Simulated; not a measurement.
# Atomic motion in the optical modes of InAgTe₂

InAgTe₂ (space group I4̄2d, No. 122), a = 6.569 Å and c = 12.998 Å. The arrows show how the atoms move in three of the vibrations at the zone centre; half a period later all arrows turn round. Modes computed with PBE by linear response, at the computed lattice constants.

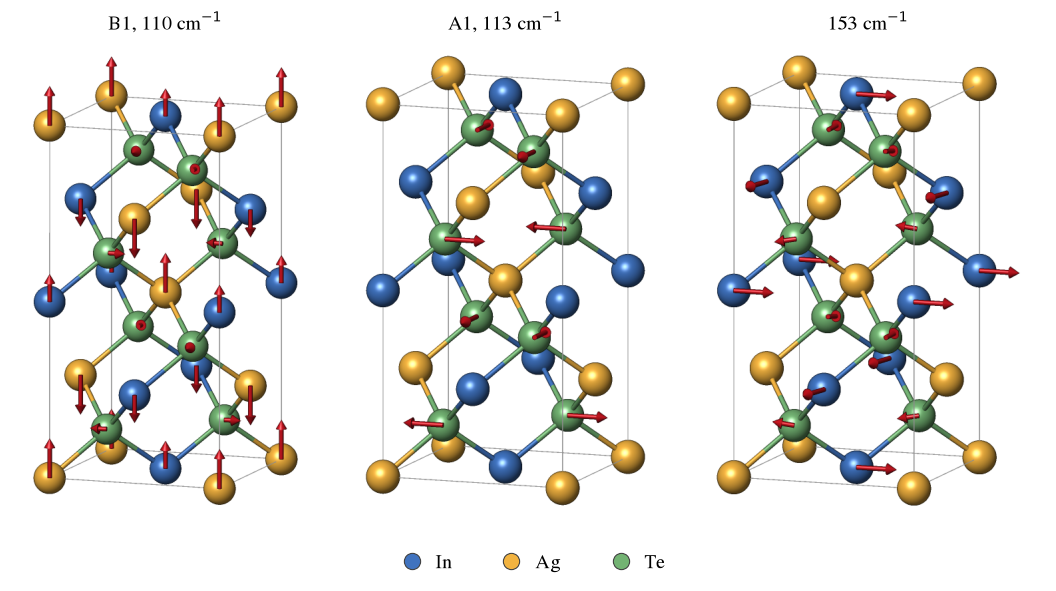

- The B1 mode at 110 cm⁻¹: Ag has 50 % of the kinetic energy.
- The A1 mode at 113 cm⁻¹: only Te atoms move.
- The mode at 153 cm⁻¹ is twofold, so the motion can also point elsewhere; in it In has 57 % of the kinetic energy.

Measured cost: 34 s on 1 × NVIDIA GB200 (shared by up to 2 runs) with 16 threads of Arm Neoverse V2, shared host (DFPT phonons, PBE, InAgTe2, 8 atoms, k-mesh 10×10×10, cutoff 420 eV).
